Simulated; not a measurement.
# Structure of Mo₃Sb₇

Mo₃Sb₇ (space group Im3̄m, No. 229), a = 9.539 Å. This is the relaxed structure, by PBEsol.

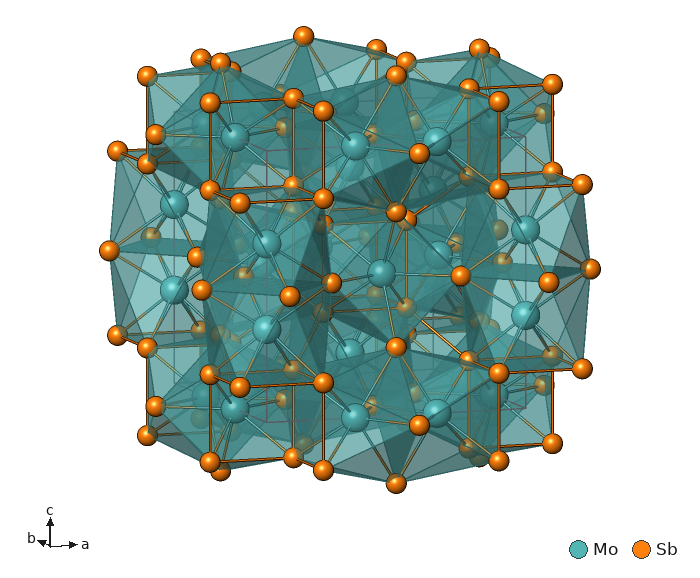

The Mo atoms sit inside the shaded polyhedra. Thin lines mark the conventional cell. Atoms beyond the cell are drawn where they complete the neighbours of those inside.

Around each Mo lie eight Sb, at the corners of a square antiprism, 2.78–2.82 Å away. The MoSb₈ square antiprisms share faces, edges and corners with one another. The bonds link all atoms into one three-dimensional net.

With 4 formula units in a cell of 868.0 Å³ the density is 8.73 g/cm³.

Run time: 1.9 min on 4 threads of Arm Neoverse V2, shared host (cell relaxation, PBEsol, Sb7Mo3, 20 atoms, k-mesh 6×6×6, cutoff 420 eV).
